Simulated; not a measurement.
# Phonon dispersion of CaS

Oldhamite (CaS), cubic, space group Fm3̄m (No. 225), with a = 5.564 Å. The phonons were computed with LDA by density-functional perturbation theory on 4 × 4 × 4 wavevectors (a plane-wave cutoff of 420 eV and 8 × 8 × 8 k-points), at the computed lattice constants.

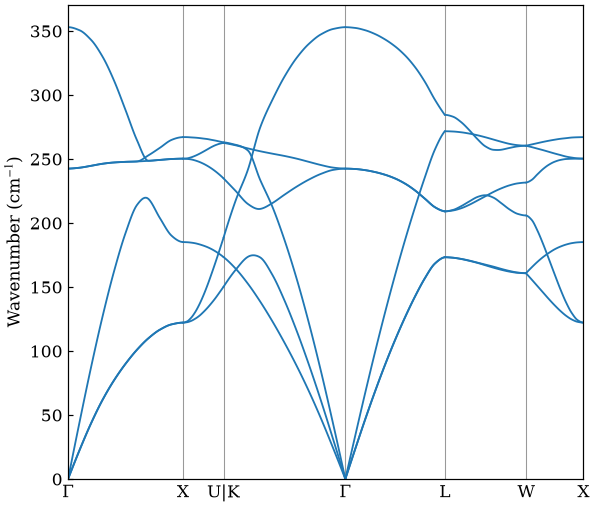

**What do the slopes of the acoustic branches at Γ tell?** The slopes of the acoustic branches next to Γ give speeds of sound towards X of 3.8 km/s for the two transverse waves and 7.4 km/s for the longitudinal one.

**How many atoms does the primitive cell hold, judging by the number of branches?** Two: there are 6 branches, three for each atom.

**Which of the acoustic branches coincide along a line from Γ?** Along Γ–X, for example, the two lowest branches coincide: they are the transverse acoustic pair, which reaches 122 cm⁻¹ at X.

**What is the highest frequency on the path, in cm⁻¹ and in meV?** 353 cm⁻¹, which is 43.8 meV.

Close to Γ the long-range electric field of the longitudinal optical vibrations matters: towards X the highest mode starts at 353 cm⁻¹, while without that field no zone-centre mode would lie above 243 cm⁻¹.

Run time: 57 s on 4 threads of Arm Neoverse V2, shared host (DFPT phonons, LDA, CaS, 2 atoms, k-mesh 8×8×8, cutoff 420 eV, q-mesh 4×4×4).
